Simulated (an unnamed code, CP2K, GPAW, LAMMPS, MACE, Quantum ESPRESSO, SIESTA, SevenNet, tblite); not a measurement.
**SIESTA runs on amorphous TiO2 (84 atoms)**

Wanted: SIESTA inputs and outputs for amorphous TiO2 (84 atoms), checked against a plane-wave reference.

Main program and level: SIESTA 5.4.2; the method is named at each step.

### 1. The structure

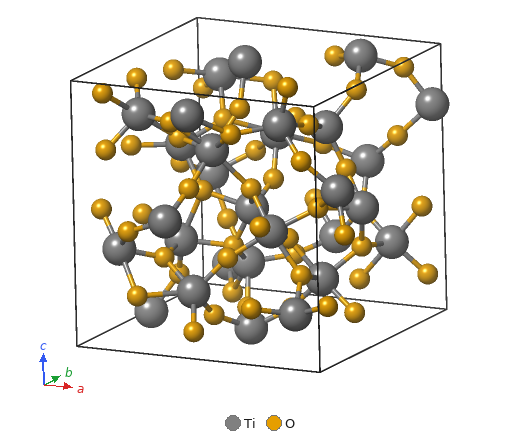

Start, viewed slightly off an axis; titanium grey, oxygen orange. Some periodic images of atoms are drawn too.

The cell holds 84 atoms: 28 Ti and 56 O. Cell: a = 10.274 Å, b = 10.274 Å, c = 10.274 Å, α = 90.0°, β = 90.0°, γ = 90.0°. 84 atoms (28 Ti, 56 O) placed at random at 3.55 g/cm³, melted at 5000 K for 10 ps at fixed volume with the Morse and Coulomb pair potential with partial charges (Pedone, Malavasi, Menziani, Cormack and Segre, J. Phys. Chem. B 110, 11780 (2006)). Quenched from 5000 K to 300 K at 10 K/ps and fixed volume, held 10 ps at zero pressure.

The yardstick, on the same geometry:

- method: Kohn-Sham DFT, PBE, SSSP efficiency 1.3.0 pseudopotentials, plane waves (Quantum ESPRESSO 7.5); sssp-pbe-1.3.0-efficiency, cutoffs 60/480 Ry, Γ point
- r.m.s. force component: 0.7941 eV/Å
- longest force: 2.716 eV/Å
- pressure: 3.467 GPa
- gap (highest filled to lowest empty level): 2.243 eV
- time: 4.5 min on 4 MPI ranks of Arm Neoverse V1, shared host
- CPU time: 18 min

### 2. PBE, DZP, shift 0.01 Ry, mesh 500 Ry

Method: Kohn-Sham DFT, PBE, PseudoDojo 0.4.1 norm-conserving pseudopotentials (converted to PSML), numerical atomic orbitals (DZP), diagonalisation.

The .psml files are PseudoDojo norm-conserving potentials that we converted to this format, checked against plane waves on the same files for H, C, O, Si, Ge and Ca alone.

input.fdf reads:

```
SystemLabel cell
NumberOfAtoms 84
NumberOfSpecies 2
%block ChemicalSpeciesLabel
  1 22 Ti
  2 8 O
%endblock ChemicalSpeciesLabel
LatticeConstant 1.0 Ang
%block LatticeVectors
  10.27383 0.00000 0.00000
  0.00000 10.27383 0.00000
  0.00000 0.00000 10.27383
%endblock LatticeVectors
PAO.BasisSize DZP
PAO.EnergyShift 0.01 Ry
XC.Functional GGA
XC.Authors PBE
MeshCutoff 500 Ry
%block kgrid_Monkhorst_Pack
  1 0 0 0.0
  0 1 0 0.0
  0 0 1 0.0
%endblock kgrid_Monkhorst_Pack
SolutionMethod diagon
OccupationFunction FD
ElectronicTemperature 580 K
SCF.Mixer.Method Pulay
SCF.Mixer.Weight 0.15
SCF.Mixer.History 8
SCF.Mix Hamiltonian
MaxSCFIterations 300
SCF.DM.Tolerance 1e-04
SCF.H.Tolerance 1.0e-3 eV
WriteForces T
Write.HirshfeldPop T
Write.VoronoiPop T
Write.DM F
Write.H F
XML.Write F
AtomicCoordinatesFormat Fractional
%block AtomicCoordinatesAndAtomicSpecies
  0.72862 0.60616 0.75268 1
  0.10328 0.15379 0.34088 1
  0.46933 0.47556 0.00346 1
  0.21479 0.75905 0.86476 1
  0.94289 0.27825 0.60985 1
  0.04671 0.49875 0.01870 1
  0.33463 0.71842 0.17988 1
  0.58939 0.92722 0.25181 1
  0.17704 0.52204 0.65524 1
  0.16131 0.21886 0.83795 1
  0.19365 0.46741 0.31015 1
  0.44189 0.76438 0.66519 1
  0.42538 0.28558 0.71238 1
  0.12010 0.97438 0.09158 1
  0.70744 0.96320 0.53832 1
  0.96726 0.98758 0.77190 1
  0.36387 0.02126 0.50059 1
  0.14550 0.81147 0.47426 1
  0.80469 0.18722 0.15436 1
  0.87964 0.81180 0.28595 1
  0.74809 0.85142 0.96521 1
  0.38013 0.20125 0.19532 1
  0.46133 0.51889 0.44348 1
  0.71260 0.27222 0.83826 1
  0.90102 0.54684 0.48053 1
  0.45965 0.03366 0.90593 1
  0.75076 0.50546 0.20814 1
  0.64905 0.30729 0.42302 1
  0.28892 0.64124 0.73220 2
  0.48303 0.39947 0.84683 2
  0.55485 0.90963 0.60091 2
  0.48062 0.80809 0.20224 2
  0.53020 0.38485 0.55412 2
  0.79428 0.63019 0.59599 2
  0.69614 0.13223 0.48607 2
  0.82935 0.21416 0.72646 2
  0.74505 0.43790 0.80256 2
  0.21812 0.28420 0.28927 2
  0.56387 0.17213 0.81173 2
  0.39173 0.16115 0.59384 2
  0.49499 0.25637 0.32063 2
  0.00264 0.21185 0.46678 2
  0.98543 0.85330 0.42160 2
  0.14365 0.54035 0.15970 2
  0.09921 0.65817 0.54618 2
  0.83960 0.95136 0.65004 2
  0.96358 0.14035 0.21092 2
  0.99010 0.87691 0.16082 2
  0.44167 0.07872 0.07925 2
  0.76181 0.32009 0.26576 2
  0.09975 0.61497 0.90501 2
  0.06184 0.14423 0.71119 2
  0.69058 0.06088 0.19410 2
  0.89355 0.48252 0.09986 2
  0.61759 0.51494 0.08292 2
  0.03429 0.47450 0.38922 2
[... 24 atom lines left out ...]
  0.09470 0.06669 0.94640 2
  0.80302 0.70813 0.87662 2
  0.37188 0.87652 0.82712 2
  0.09238 0.85836 0.77798 2
%endblock AtomicCoordinatesAndAtomicSpecies
```

Launch:

```sh
$ OMP_NUM_THREADS=1 mpirun -np 4 siesta < input.fdf > output.txt
```

The program printed:

```text
Version         : 5.4.2
reinit: System Name:
reinit: System Label: cell
initatom: Reading input for the pseudopotentials and atomic orbitals ----------
Species number:   1 Atomic number:   22 Label: Ti
Species number:   2 Atomic number:    8 Label: O
Ground state valence configuration (from tables):   4s02  4p00  3d02  4f00
Ground state valence configuration (from tables):   2s02  2p04  3d00  4f00
---- Processing specs for species: Ti
GGA--PBE XC_GGA_X_PBE--XC_GGA_C_PBE pb
Semicore shell(s) with  8 electrons included in the valence for Ti
---- Processing specs for species: O
GGA--PBE XC_GGA_X_PBE--XC_GGA_C_PBE pb
Semicore shell(s): 3s 3p
Fallback to non-perturbative polarization scheme for Ti
Please see the manual if this is not desired in principle
Ti pseudopotential only contains V_ls up to l=2 -- lmxkb reset.
O pseudopotential only contains V_ls up to l=2 -- lmxkb reset.
Using PAO.SplitTailNorm
%block ChemicalSpeciesLabel
    1   22 Ti                      # Species index, atomic number, species label
    2    8 O                       # Species index, atomic number, species label
%endblock ChemicalSpeciesLabel
%block PAO.Basis                 # Define Basis set
Ti                    5                    # Species label, number of l-shells
 n=3   0   1                         # n, l, Nzeta
   2.839
   1.000
 n=4   0   2                         # n, l, Nzeta
   7.610      5.692
   1.000      1.000
 n=3   1   1                         # n, l, Nzeta
   3.183
   1.000
 n=4   1   1                         # n, l, Nzeta
   7.610
   1.000
 n=3   2   2                         # n, l, Nzeta
   5.233      3.462
   1.000      1.000
O                     2                    # Species label, number of l-shells
 n=2   0   2                         # n, l, Nzeta
   3.532      2.299
   1.000      1.000
 n=2   1   2 P   1                   # n, l, Nzeta, Polarization, NzetaPol
   4.300      2.782
   1.000      1.000
%endblock PAO.Basis
coor:   Atomic-coordinates input format  =     Fractional
siesta: System type = bulk
initatomlists: Number of atoms, orbitals, and projectors:     84  1260  1232
siesta: ******************** Simulation parameters ****************************
Total number of electrons:   672.000000
Total ionic charge:   672.000000
 Kpoints in:            1 . Kpoints trimmed:            1
siesta: k-grid: Number of k-points = 1
siesta: k-points from Monkhorst-Pack grid
siesta: k-cutoff (effective) =     5.137 Ang
siesta: k-point supercell and displacements
siesta: k-grid:     1     0     0      0.000
siesta: k-grid:     0     1     0      0.000
siesta: k-grid:     0     0     1      0.000
                     ====================================
                        Single-point calculation
                     ====================================
outcell: Unit cell vectors (Ang):
       10.273830    0.000000    0.000000
        0.000000   10.273830    0.000000
        0.000000    0.000000   10.273830
outcell: Cell vector modules (Ang)   :   10.273830   10.273830   10.273830
outcell: Cell angles (23,13,12) (deg):     90.0000     90.0000     90.0000
outcell: Cell volume (Ang**3)        :   1084.4190
Gamma-point calculation with multiply-connected orbital pairs
Gamma-point calculation with multiply-connected orbital pairs
Folding of H and S implicitly performed
Folding of H and S implicitly performed
new_DM -- step:     1
Initializing Density Matrix...
Attempting to read DM from file... Failed...
DM filled with atomic data:
InitMesh: MESH = 144 x 144 x 144 = 2985984
InitMesh: Mesh cutoff (required, used) =   500.000   542.953 Ry
stepf: Fermi-Dirac step function
        iscf     Eharris(eV)        E_KS(eV)     FreeEng(eV)     dDmax    Ef(eV) dHmax(eV)
   scf:    1   -69642.957496   -70210.790916   -70210.790916  1.843367 -4.828770 17.381115
   scf:    2   -70574.296378   -70416.436627   -70416.436627  0.089781 -5.263289  9.975483
   scf:    3   -70412.090321   -70481.776156   -70481.776158  0.182234 -6.109910  5.849674
   scf:    4   -70496.482280   -70498.135285   -70498.135285  0.080067 -5.964390  1.639070
   scf:    5   -70494.174604   -70496.576672   -70496.576672  0.018012 -6.019424  2.704783
   scf:    6   -70500.205556   -70498.800475   -70498.800475  0.022276 -6.068389  1.255094
[...]
scf:   13   -70499.209859   -70499.209850   -70499.209850  0.000175 -6.132632  0.002623
   scf:   14   -70499.209860   -70499.209856   -70499.209856  0.000180 -6.131860  0.000540
   scf:   15   -70499.209857   -70499.209856   -70499.209856  0.000052 -6.131729  0.000220
SCF Convergence by DM+H criterion
max |DM_out - DM_in|         :     0.0000522455
max |H_out - H_in|      (eV) :     0.0002200927
SCF cycle converged after 15 iterations
Using DM_out to compute the final energy and forces
siesta: E_KS(eV) =           -70499.2099
siesta: E_KS - E_eggbox =    -70499.2099
siesta: Atomic forces (eV/Ang):
     1   -0.369896    0.159284    1.633248
     2   -0.279526   -0.008580   -2.289455
     3   -0.654480   -0.005625    0.287831
     4   -0.390715    0.760327   -0.766672
     5   -1.109355    0.965945    1.004250
     6    0.620834   -1.261400   -0.603638
[...]
82    0.181263   -0.465531   -0.260221
    83    0.020172   -0.328858   -0.453147
    84   -0.053409   -0.283652   -0.370389
----------------------------------------
   Tot   -0.001974    0.039347   -0.000422
----------------------------------------
   Max    2.289455
   Res    0.828368    sqrt( Sum f_i^2 / 3N )
----------------------------------------
   Max    2.289455    constrained
Stress tensor Voigt[x,y,z,yz,xz,xy] (kbar):      -32.32      -25.70      -52.38      -24.52        3.09        8.18
(Free)E + p*V (eV/cell)   -70474.3017
Target enthalpy (eV/cell)   -70499.2099
siesta: Program's energy decomposition (eV):
siesta: Ebs     =    -16148.969677
siesta: Eions   =    104167.520018
siesta: Ena     =     14902.687925
siesta: Ekin    =     34563.102650
siesta: Enl     =     -3396.391137
siesta: DEna    =       550.617678
siesta: DUscf   =        43.562936
siesta: Ex      =    -12152.715316
siesta: Ec      =      -842.554574
siesta: Exc     =    -12995.269890
siesta: Eharris =    -70499.209857
siesta: Etot    =    -70499.209856
siesta: FreeEng =    -70499.209856
siesta: Final energy (eV):
siesta:  Band Struct. =  -16148.969677
siesta:       Kinetic =   34563.102650
siesta:       Hartree =   21323.806386
siesta:         Exch. =  -12152.715316
siesta:         Corr. =    -842.554574
siesta:   Exch.-corr. =  -12995.269890
siesta:  Ion-electron =  -78848.593909
siesta:       Ion-ion =  -34542.255093
siesta:         Total =  -70499.209856
siesta:         Fermi =      -6.131729
siesta: Stress tensor (static) (eV/Ang**3):
siesta:    -0.020174    0.005103    0.001929
siesta:     0.005103   -0.016043   -0.015302
siesta:     0.001929   -0.015302   -0.032690
siesta: Cell volume =       1084.419019 Ang**3
siesta: Pressure (static):
siesta:                Solid            Molecule  Units
siesta:           0.00025016          0.00034090  Ry/Bohr**3
siesta:           0.02296908          0.03130044  eV/Ang**3
siesta:          36.80052981         50.14882788  kBar
    Orbital volume contribution        =          38.603543 eV
    (Free)E + p_basis*V_orbitals       =      -70460.606314 eV
    (Free)Eharris+ p_basis*V_orbitals  =      -70460.606314 eV
Hirshfeld Atomic Populations:
Atom #   charge [q] valence [e]  Species
     1     0.515278   11.484722  Ti
     2     0.529014   11.470986  Ti
     3     0.516864   11.483136  Ti
     4     0.481695   11.518305  Ti
     5     0.497646   11.502354  Ti
     6     0.535178   11.464822  Ti
[...]
29    -0.248222    6.248222  O
    30    -0.264832    6.264832  O
    31    -0.255185    6.255185  O
    32    -0.238942    6.238942  O
    33    -0.260312    6.260312  O
    34    -0.262577    6.262577  O
[...]
--------------------
 Total    -0.000051
Voronoi Atomic Populations:
Atom #   charge [q] valence [e]  Species
[...]
26     0.552549   11.447451  Ti
    27     0.557213   11.442787  Ti
    28     0.529404   11.470596  Ti
[...]
82    -0.272285    6.272285  O
    83    -0.315542    6.315542  O
    84    -0.251157    6.251157  O
--------------------
 Total    -0.000051
```

Banners, paths, timers and routine set-up lines are dropped from the logs unmarked, and long logs keep their key lines alone; longer cuts are marked.

Compared with the plane-wave run:

```
r.m.s. force component                           : 0.8284 eV/Å
r.m.s. difference of force components            : 67.33 meV/Å
longest difference of force vectors              : 222.4 meV/Å
force difference over r.m.s. force               : 8.479 %
slope of forces against the reference's          : 1.04
correlation of force components                  : 0.9974
gap (highest filled to lowest empty level) : 2.07 eV
gap difference                                   : -0.1732 eV
pressure                                         : 3.68 GPa
pressure difference                              : 0.213 GPa
```

Length of the force difference by element (eV/Å):

| element | atoms | mean | most |
| --- | --- | --- | --- |
| O | 56 | 0.12 | 0.22 |
| Ti | 28 | 0.092 | 0.17 |

Levels nearest the highest filled one (eV from it): -0.49, -0.48, -0.41, -0.40, -0.38, -0.34, -0.24, -0.21, -0.19, -0.13, -0.06, 0.00, 2.07, 2.33, 2.40, 2.41, 2.47, 2.49, 2.56, 2.58, 2.63, 2.65, 2.68, 2.69.

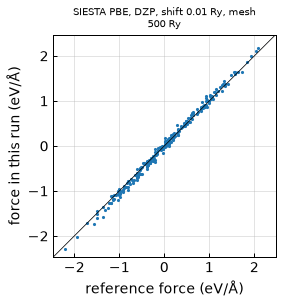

Force components against those of the reference; the line marks equality.

Local excerpt of 9 atoms (numbers count through the whole input) about Ti23, whose charge lies farthest from its element's mean; x, y, z are measured from there.

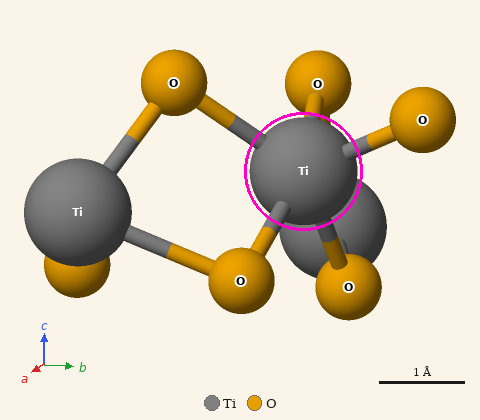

The atoms of the table, within 3.1 Å (arrows a, b, c point along x, y, z); some may hide others; the central atom is ringed.

| atom | x | y | z | distance (Å) | bonds | Hirshfeld charge (e) | Fx | Fy | Fz (eV/Å) |
| --- | --- | --- | --- | --- | --- | --- | --- | --- | --- |
| Ti23 | 0.00 | 0.00 | 0.00 | 0.00 | 5 | 0.47 | -0.33 | -1.09 | -0.38 |
| O70 | 0.13 | 1.52 | 0.77 | 1.71 | 2 | -0.24 | 0.15 | 1.38 | 0.23 |
| O68 | -0.95 | 0.25 | -1.62 | 1.89 | 3 | -0.25 | -0.78 | 1.05 | -1.19 |
| O71 | 1.64 | -0.24 | -0.96 | 1.91 | 3 | -0.26 | 0.55 | -0.07 | 0.09 |
| O33 | 0.71 | -1.38 | 1.14 | 1.92 | 3 | -0.26 | 0.07 | -1.06 | 0.86 |
| O61 | -1.85 | -0.42 | 0.59 | 1.99 | 3 | -0.26 | -1.18 | 0.15 | 0.40 |
| Ti28 | 1.93 | -2.17 | -0.21 | 2.91 | 6 | 0.48 | -0.71 | -0.99 | 0.63 |
| O41 | 0.35 | -2.70 | -1.26 | 3.00 | 2 | -0.25 | -0.06 | -0.32 | -0.50 |
| Ti11 | -2.75 | -0.53 | -1.37 | 3.12 | 5 | 0.51 | 1.08 | -0.52 | 1.57 |

Forces lie 8.5 % from the reference's.

### 3. PBE, SZP, shift 0.01 Ry, mesh 500 Ry

Method: Kohn-Sham DFT, PBE, PseudoDojo 0.4.1 norm-conserving pseudopotentials (converted to PSML), numerical atomic orbitals (SZP), diagonalisation.

input.fdf: that of step 2 with these lines changed.

```diff
@@ -13,3 +13,3 @@
 %endblock LatticeVectors
-PAO.BasisSize DZP
+PAO.BasisSize SZP
 PAO.EnergyShift 0.01 Ry
```

Launch:

```sh
$ OMP_NUM_THREADS=1 mpirun -np 2 siesta < input.fdf > output.txt
```

The program printed:

```text
Version         : 5.4.2
reinit: System Name:
reinit: System Label: cell
initatom: Reading input for the pseudopotentials and atomic orbitals ----------
Species number:   1 Atomic number:   22 Label: Ti
Species number:   2 Atomic number:    8 Label: O
Ground state valence configuration (from tables):   4s02  4p00  3d02  4f00
Ground state valence configuration (from tables):   2s02  2p04  3d00  4f00
---- Processing specs for species: Ti
GGA--PBE XC_GGA_X_PBE--XC_GGA_C_PBE pb
Semicore shell(s) with  8 electrons included in the valence for Ti
[... lines left out ...]
stepf: Fermi-Dirac step function
        iscf     Eharris(eV)        E_KS(eV)     FreeEng(eV)     dDmax    Ef(eV) dHmax(eV)
[... lines left out ...]
SCF Convergence by DM+H criterion
[... lines left out ...]
SCF cycle converged after 14 iterations
[... lines left out ...]
   Max    2.585866
[... lines left out ...]
   Max    2.585866    constrained
Stress tensor Voigt[x,y,z,yz,xz,xy] (kbar):      -31.02      -24.02      -53.54      -25.92        2.96        8.36
[... lines left out ...]
siesta: FreeEng =    -70487.876810
[... lines left out ...]
siesta:       Ion-ion =  -34542.255093
siesta:         Total =  -70487.876810
siesta:         Fermi =      -5.994238
siesta: Stress tensor (static) (eV/Ang**3):
siesta:    -0.019360    0.005218    0.001849
siesta:     0.005218   -0.014995   -0.016177
siesta:     0.001849   -0.016177   -0.033418
siesta: Cell volume =       1084.419019 Ang**3
siesta: Pressure (static):
siesta:                Solid            Molecule  Units
siesta:           0.00024605          0.00033887  Ry/Bohr**3
siesta:           0.02259089          0.03111395  eV/Ang**3
siesta:          36.19459377         49.85004982  kBar
    Orbital volume contribution        =          32.240192 eV
    (Free)E + p_basis*V_orbitals       =      -70455.636618 eV
    (Free)Eharris+ p_basis*V_orbitals  =      -70455.636621 eV
Hirshfeld Atomic Populations:
Atom #   charge [q] valence [e]  Species
     1     0.518100   11.481900  Ti
     2     0.532343   11.467657  Ti
     3     0.518202   11.481798  Ti
[...]
29    -0.247309    6.247309  O
    30    -0.264621    6.264621  O
    31    -0.253989    6.253989  O
[...]
--------------------
 Total    -0.000053
Voronoi Atomic Populations:
Atom #   charge [q] valence [e]  Species
[...]
27     0.539177   11.460823  Ti
    28     0.507530   11.492470  Ti
[...]
83    -0.289987    6.289987  O
    84    -0.249811    6.249811  O
--------------------
 Total    -0.000053
```

Against the reference:

| Property | Result |
| --- | --- |
| r.m.s. force component | 0.872 eV/Å |
| r.m.s. difference of force components | 110.4 meV/Å |
| longest difference of force vectors | 435.3 meV/Å |
| force difference over r.m.s. force | 13.91 % |
| slope of forces against the reference's | 1.093 |
| correlation of force components | 0.9956 |
| gap (highest filled to lowest empty level) | 1.988 eV |
| gap difference | -0.2551 eV |
| pressure | 3.619 GPa |
| pressure difference | 0.1525 GPa |

This is a coarse setting, run to see what it loses.

Against the first run (8.5 %), the force difference from the reference is 14 %, with 868 basis functions against 1260: the smaller basis costs accuracy.

(Part 1 of 2 ends here.)

[Also dropped from logs without a mark: logging warnings of Python, and SIESTA's first energy breakdown and zero terms.]

[Logs are printed without paths, hosts, clocks, repeated set-up lines and the standing remarks that a program may print on its own settings, such as how far it seeks lower states.]

[Hosts, paths, dates, database ids (printed as entryN), source tags and the programs' standing remarks are cut or masked in the printed files.]
